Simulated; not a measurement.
**C (Fd-3m):H_i (antibonding, by C), thermodynamic levels from a 128-atom cell**

Wanted: the transition levels of a hydrogen interstitial in C (Fd-3m), from a cell of 128 host atoms with 1 H put in.

Calculated with an electronic-structure code; place-levels on PBEsol runs: charge-transition levels and formation energies with image-charge correction and potential alignment at the atomic sites; PAW set soft_1.

### 1. Set-up

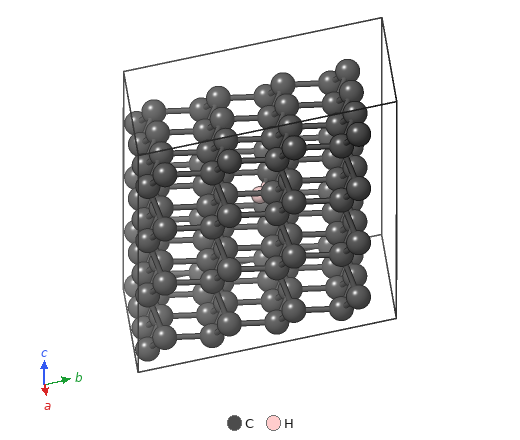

The cell as given, slightly off an axis (carbon dark grey, hydrogen pink).

The cell holds 129 atoms: 128 C and 1 H. Cell: a = 10.353 Å, b = 10.353 Å, c = 10.353 Å, α = 60.0°, β = 60.0°, γ = 60.0°. It derives from C (space group Fd-3m). Nearest the centre at fractional (0.634, 0.455, 0.455): H129 at 0.00 Å, C85 at 1.13 Å, C84 at 1.61 Å, C78 at 1.61 Å, C86 at 1.61 Å, C109 at 1.79 Å, C115 at 1.79 Å, C117 at 1.79 Å.

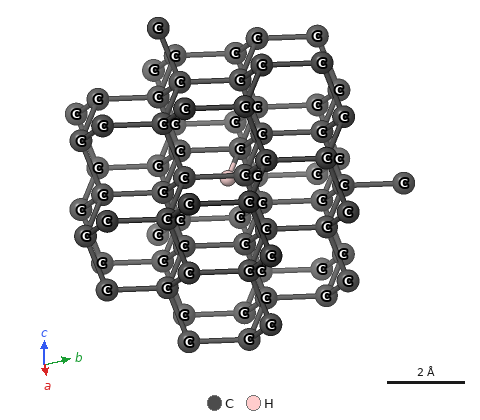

The atoms within 5 Å of the centre.

The host's dielectric constants go in as inputs: 5.87 for the electrons alone, 5.87 with the ions, from a response run on this crystal (DFPT, PBEsol) at that run's own cell.

The relaxed host is scaled by +3.0 % along all axes; the dielectric constants are those of the unstrained host.

The cell's shortest repeat is 10.4 Å.

### 2. Charge states

A transition level is the Fermi level at which two charge states cost the same, so each charge needs its own total energy, at its own relaxed structure.

Random displacements of about 0.05 Å break the site symmetry at the start, so that the relaxation can reach a distorted minimum if there is one. Forces are taken at one point at (¼, ¼, ¼). The cell holds 1 electron more than the neutral one, with a uniform background that keeps it neutral on the whole.

The sampling was tested on the host first: at the k-points planned (1x1x1 shifted 0.25 0.25 0.25) its energy lies 0.032 eV an atom from the dense-mesh value, so the final energies take a denser sampling.

One of the inputs; charge, spin and start change from state to state.

qm1.relax/input.yaml

```yaml
crystal:
  lattice:
    - [0.0, 7.32074943, 7.32074943]
    - [7.32074943, 0.0, 7.32074943]
    - [7.32074943, 7.32074943, 0.0]
  atoms:
    - { symbol: C, position: [0.0, 0.0, 0.0] }
    - { symbol: C, position: [0.0625, 0.0625, 0.0625] }
[... 51 atom lines left out ...]
    - { symbol: C, position: [0.3125, 0.5625, 0.5625] }
[... 21 atom lines left out ...]
    - { symbol: C, position: [0.5625, 0.3125, 0.3125] }
    - { symbol: C, position: [0.5, 0.25, 0.5] }
    - { symbol: C, position: [0.5625, 0.3125, 0.5625] }
    - { symbol: C, position: [0.5, 0.25, 0.75] }
[... 3 atom lines left out ...]
    - { symbol: C, position: [0.5, 0.5, 0.25] }
    - { symbol: C, position: [0.5625, 0.5625, 0.3125] }
    - { symbol: C, position: [0.5, 0.5, 0.5] }
    - { symbol: C, position: [0.5625, 0.5625, 0.5625] }
    - { symbol: C, position: [0.5, 0.5, 0.75] }
[... 3 atom lines left out ...]
    - { symbol: C, position: [0.5, 0.75, 0.25] }
    - { symbol: C, position: [0.5625, 0.8125, 0.3125] }
    - { symbol: C, position: [0.5, 0.75, 0.5] }
[... 14 atom lines left out ...]
    - { symbol: C, position: [0.8125, 0.3125, 0.3125] }
    - { symbol: C, position: [0.75, 0.25, 0.5] }
    - { symbol: C, position: [0.8125, 0.3125, 0.5625] }
[... 4 atom lines left out ...]
    - { symbol: C, position: [0.75, 0.5, 0.25] }
    - { symbol: C, position: [0.8125, 0.5625, 0.3125] }
    - { symbol: C, position: [0.75, 0.5, 0.5] }
[... 11 atom lines left out ...]
    - { symbol: H, position: [0.633796, 0.455401, 0.455401] }
  host:
    repeats: [4, 4, 4]
    atoms:
      - { symbol: C, position: [0.0, 0.0, 0.0] }
      - { symbol: C, position: [0.25, 0.25, 0.25] }
total_charge: -1
basis:
  ecutwfc: 420
  xc_grid: 2
hamiltonian:
  xc: pbesol
  pseudopotentials: { kind: paw, paw: { folder: soft_1 }, xc_functional: pbe }
kpoints:
  mp_grid: { grid: [1, 1, 1], shift: [0.25, 0.25, 0.25] }
scf:
  occupations: { method: fixed }
  max_iter: 100
output:
  forces: true
  charged_corrections:
    epsilon: 5.87
    static_epsilon: 5.87
    defect_position: [0.633796, 0.455401, 0.455401]
relax:
  f_tol: 0.02
  max_steps: 80
  random_displacement: { amplitude: 0.05, seed: 975 }
checkpoint:
  write: "../qm1.relax.run"
  compress: false
  write_wavefunctions: true
  write_every: 100000
```

Launch:

```console
$ dft run input.yaml --threads 4 --pin off --max-ram 7536MiB --backend cpu --events-out ev --progress --plain --runs-dir out
```

Defect states can disperse in a cell of this size, so the energy is taken again at a 2×2×2 shifted mesh, on the relaxed structure.

The run of this state that the levels use, under PBEsol:

qm1.point/input.yaml

```yaml
crystal:
  checkpoint: "../qm1.relax.run"
  host: checkpoint
total_charge: -1
basis:
  ecutwfc: 420
  xc_grid: 2
hamiltonian:
  xc: pbesol
  pseudopotentials: { kind: paw, paw: { folder: soft_1 }, xc_functional: pbe }
kpoints:
  mp_grid: { grid: [2, 2, 2], shift: [0.5, 0.5, 0.5] }
scf:
  occupations: { method: fermi_dirac, width: 0.01 }
  max_iter: 100
output:
  forces: true
  eigenvalues: true
  charged_corrections:
    epsilon: 5.87
    static_epsilon: 5.87
    defect_position: [0.633796, 0.455401, 0.455401]
  eigenstates: { localisation: true }
  populations: true
  band_densities: [{ bands: [v1, v1] }, { bands: [c1, c1] }]
  write_density: true
  write_potential: true
  volumetric_format: npy
  elf: true
checkpoint:
  read: "../qm1.relax.run"
  write: "../qm1.point.run"
  compress: false
  write_wavefunctions: false
  write_every: 100000
```

Relaxations under PBEsol at one point at (¼, ¼, ¼); times on 4 threads of Arm Neoverse V1, shared host:

```
charge  moment (μB)  occupations    outcome  steps  largest displacement against the far atoms (Å)     time
    −1            0        fixed  converged      6                                            0.39     90 s
     0            1        fixed  converged      7                                            0.45  3.9 min
    +1            0        fixed  converged     13                                            1.07  2.9 min
```

Single points under PBEsol at a 2×2×2 shifted mesh; times on 4 threads of Arm Neoverse V1, shared host:

```
charge  moment (μB)  occupations    outcome     time
    −1            0  fermi-dirac  converged  2.2 min
     0            1  fermi-dirac  converged  4.6 min
    +1            0  fermi-dirac  converged  2.4 min
```

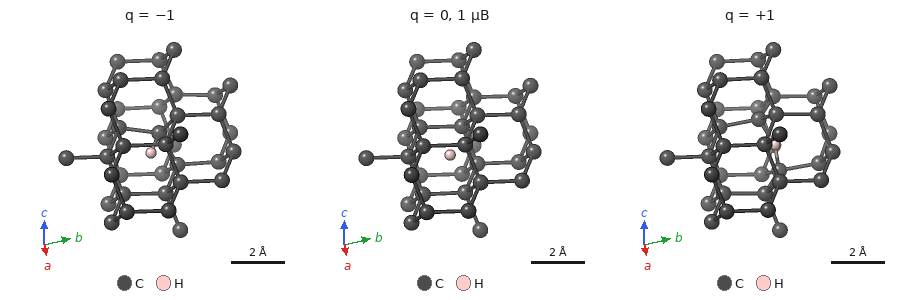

The structures near the centre after relaxation with PBEsol, by charge.

Distances (Å) from H129 to the nearest atoms after relaxation with PBEsol:

```
charge  moment (μB)      1.      2.      3.      4.      5.      6.
    −1            0  C 1.09  C 1.67  C 1.67  C 1.69  C 1.80  C 1.80
     0            1  C 1.59  C 1.59  C 1.59  C 1.60  C 1.85  C 1.85
    +1            0  C 1.15  C 1.16  C 1.82  C 1.93  C 1.98  C 2.17
```

### 3. Levels against the band edges, PBEsol

A charged cell interacts with its images and the background, and its potential has another zero than the host's. place-levels removes the first by a point-charge model, screened by the static dielectric constant since the ions have relaxed around the charge, and the second by comparing potentials at atoms far from the defect.

The host is a run of the defect-free crystal in the same cutoffs, grids and k-points, so that basis and sampling errors cancel in part in the differences. The host is run in a cell of 2 atoms on a matching mesh. Its band edges are searched through the zone by a band path, so the gap is smaller than, or equal to, that on the mesh. Chemical potentials are energies per atom of H (H2 molecule), run with the same functional and cutoff.

levels.point.yaml

```yaml
host:
  run: host.point.run
states: [qm1.point.run, q0_M1.point.run, qp1.point.run]
geometry_from:
  qm1.point.run: qm1.relax.run
  q0_M1.point.run: q0_M1.relax.run
  qp1.point.run: qp1.relax.run
  host.point.run: host.relax.run
chemical_potentials:
  H:
    energy: -15.609228
    dataset: "<sha256 of the dataset>"
epsilon: 5.87
static_epsilon: 5.87
vertical:
  - { from: qm1.point.run, to: qm1.point_neutral.run }
  - { from: qp1.point.run, to: qp1.point_neutral.run }
```

Launch:

```console
$ dft place-levels levels.point.yaml -- --threads 4 --pin off --max-ram 7536MiB
```

Numbers of over 12 decimals in the logs are rounded to 6 here.

What it wrote:

```text
[... repeated set-up lines and file paths are left out, and long positions are rounded to six places ...]
(+1/0) 2.381 eV above the valence edge, 1.446 eV under the conduction edge
(0/-1) 2.808 eV above the valence edge, 1.019 eV under the conduction edge
formation energy of charge +1: +2.928 eV with the Fermi level at the valence edge
formation energy of charge 0: +5.309 eV with the Fermi level at the valence edge
formation energy of charge -1: +8.117 eV with the Fermi level at the valence edge
vertical -1 to 0: no energy, since no alignment is typed
  the change from vertical[0].from (qm1.point.run) to vertical[0].to (qm1.point_neutral.run): by its potential at epsilon 5.87 it stands at 0.380 0.529 0.529, with an rms radius of about 2.3 Å (2.0 0.9 0.9 Å across the planes of the cell's vectors); [...]
vertical +1 to 0: no energy, since no alignment is typed
  the change from vertical[1].from (qp1.point.run) to vertical[1].to (qp1.point_neutral.run): by its spins about the atoms it stands at 0.537 0.537 0.403, with an rms radius of about 2.3 Å (1.1 1.1 1.7 Å across the planes of the cell's vectors); [...]
  edges by pbesol, gap 3.827 eV; the host is sampled to repeats of 20.71 Å
  the defect's cells are sampled to repeats of 20.71 Å, like sampling
  charge +1: -31590.7002 eV with its correction of +0.383 eV, at epsilon 5.87, aligned at sites: -0.0119 eV, mean over 38 atomic sites at or beyond 5.18 Å from the defect at [0.6338, 0.4554, 0.4554], with +0.002645 for the charge's moments and without [...]
  charge 0: +0.000 eV for its dipole among its images, +0.000 omitted
  charge -1: -31561.5733 eV with its correction of +0.319 eV, at epsilon 5.87, aligned at sites: +0.0648 eV, mean over 38 atomic sites at or beyond 5.18 Å from the defect at [0.6338, 0.4554, 0.4554], with +0.011146 for the charge's moments and without [...]
  of states[2] (qp1.point.run): how wide its charge is, is not read beside other atoms or cores, and a band state would take no correction. [...]
  of states[0] (qm1.point.run): it parts from the run at its places by a charge that spreads by about 2 Å along one vector (1.5 Å or more is wide), by its potential at epsilon 5.87, taken for that of held ions (one typed too small widens it), where the cell [...]
  of vertical[0].from (qm1.point.run): it parts from the run at its places by a charge that spreads by about 2 Å along one vector (1.5 Å or more is wide), by its potential at epsilon 5.87, taken for that of held ions (one typed too small widens it), where the [...]
  of vertical[1].from (qp1.point.run): it parts from the run at its places by a charge that spreads by about 1.7 Å along one vector (1.5 Å or more is wide), by the spins about the atoms, where the cell does not tell a trapped carrier from a band state. [...]
```

Run time: 0.53 s. Hardware: 4 threads of Arm Neoverse V1, shared host.

Levels between the charges placed, in eV above the valence top:

```
        gap (eV)  (+1/0)  (0/−1)
PBEsol      3.83    2.38    2.81
```

Corrections by state:

```
charge  moment (μB)  image terms and alignment (eV)  band filling (eV)  ε used  over the lowest of its charge, as the program ranks them, band filling apart (eV)
    +1          0.0                           0.383                  -    5.87                                                                              0.000
     0          1.0                           0.000                  -       -                                                                              0.000
    −1          0.0                           0.319                  -    5.87                                                                              0.000
```

The charged structures listed were also run neutral, and place-levels reads from each pair, by the potential or the spins, how wide the charge is by which they differ; that can be the carrier of either run.

```
charge  rms radius (Å)  spread where it is widest against the cell (Å)  wide from (Å)  reading
    +1             2.3                                            1.69           1.46     wide
    −1             2.3                                            1.96           1.46     wide
```

The neutral runs of these pairs need not share the spin of the lowest neutral state, and very wide values only mean spread over the cell.

From the program's caveats on the states, each cut to its opening words:

- charge +1: how wide its charge is, is not read beside other atoms or cores, and a band state would take no correction
- charge −1: it parts from the run at its places by a charge that spreads by about 2 Å along one vector (1.5 Å or more is wide), by its potential at epsilon 5.87, taken for [...]

Chemical potentials of the elements' reference phases, run alike. Formation energies (elemental references), with the Fermi level at the valence top and at the conduction bottom (gap 3.83 eV):

```
charge  at valence top (eV)  at conduction bottom (eV)  correction included (eV)
    +1                 2.93                       6.76                      0.38
     0                 5.31                       5.31                      0.00
    −1                 8.12                       4.29                      0.32
```

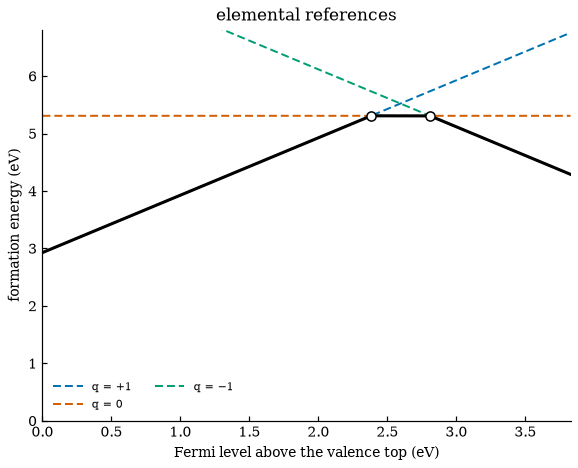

Formation energy against Fermi level; the thick line follows the lowest charge state and circles mark the transition levels.

The charge transition levels (eV, zero at the valence-band top of the host):

```
                         conduction bottom  valence top
H_i (antibonding, by C)               3.83         0.00
```

```
                          level  energy (eV)
H_i (antibonding, by C)  (+1/0)         2.38
H_i (antibonding, by C)  (0/−1)         2.81
```

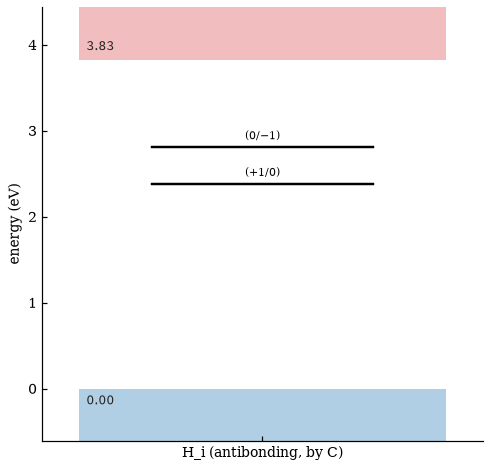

Charge transition levels. Shaded: valence and conduction bands.

### 4. Effect of the sampling

The relaxations' own energies give the levels at their sampling, for comparison.

levels.relax_mesh.yaml

```yaml
host:
  run: host.relax.run
states: [qm1.relax.run, q0_M1.relax.run, qp1.relax.run]
chemical_potentials:
  H:
    energy: -15.609228
    dataset: "<sha256 of the dataset>"
```

Launch:

```console
$ dft place-levels levels.relax_mesh.yaml -- --threads 4 --pin off --max-ram 7536MiB
```

What it wrote:

```text
(+1/0) 2.213 eV above the valence edge, 1.606 eV under the conduction edge
(0/-1) 2.682 eV above the valence edge, 1.136 eV under the conduction edge
formation energy of charge +1: +3.003 eV with the Fermi level at the valence edge
formation energy of charge 0: +5.215 eV with the Fermi level at the valence edge
formation energy of charge -1: +7.897 eV with the Fermi level at the valence edge
  edges by pbesol, gap 3.818 eV; the host is sampled to repeats of 10.35 Å
[... the lines on each state left out ...]
```

Elapsed: 0.18 s, on 4 threads.

Levels between neighbouring charges, in eV above the valence top:

```
                        gap (eV)  (+1/0)  (0/−1)
one point at (¼, ¼, ¼)      3.82    2.21    2.68
  a 2×2×2 shifted mesh      3.83    2.38    2.81
```

Going from one point at (¼, ¼, ¼) to a 2×2×2 shifted mesh moves the levels that carry no band-filling term by up to 0.17 eV and formation energies against the elements by up to 0.22 eV.

### 5. Outcome

```json
{
 "gap of the host": "3.83 eV (PBEsol)",
 "level (plus 1/0)": "2.38 eV above the valence top",
 "level (0/minus 1)": "2.81 eV above the valence top",
 "lowest of the charges placed, just above the valence top (0.02 eV)": "+1",
 "lowest of the charges placed, just below the conduction bottom (0.02 eV)": "−1",
 "lowest formation energy at mid-gap of the charges run, elemental references": "4.84 eV",
 "standing of these levels": "doubtful, see below"
}
```

What this shows: Of the charges placed (−1, 0 and +1), the lowest changes at 2.38 eV (+1/0) and 2.81 eV (0/−1) above the valence top, in a gap of 3.83 eV. A neutral run at a charged structure lies 1.12 eV below the neutral state placed. Unless it holds a band carrier, charge 0 isn't at its lowest here, and with that energy the steps would read (+1/0) 1.26 eV and (0/−1) 3.93 eV, which can change which charges are lowest. Charges above +1 and below −1 were not placed, so these runs say nothing of levels that involve them. States placed: +1 at 0 μB; 0 at 1 μB; −1 at 0 μB. Other spin states or structures, where not listed, weren't placed. At charge +1 the atom put in ends up to 1.1 Å from its starting place, so the name tells the start alone and the levels can join different sites. H is taken at its element; compounds, which aren't counted here, bound the chemical potentials and would shift these formation energies. Going from one point at (¼, ¼, ¼) to a 2×2×2 shifted mesh moves the levels that carry no band-filling term by up to 0.17 eV and formation energies against the elements by up to 0.22 eV. What this leaves open: PBEsol makes the gap too small and tends to spread out bound carriers; force components of up to 0.24 eV/Å remain in a run at the final settings.

[Logs are printed without paths, hosts, clocks, repeated set-up lines and the standing remarks that a program may print on its own settings, such as how far it seeks lower states.]

[Hosts, paths, dates, database ids (printed as entryN), source tags and the programs' standing remarks are cut or masked in the printed files.]

[Where a table of states has a column of steps, it counts the stored structures, which are thinned; the runs took as many ionic steps or more.]

[A defect's name tells the site on which it was built; relaxed atoms can leave that site.]

[For some hosts the program warned that the k-mesh of the response run may be too coarse for force constants and the static dielectric constant; such warnings are not shown here.]
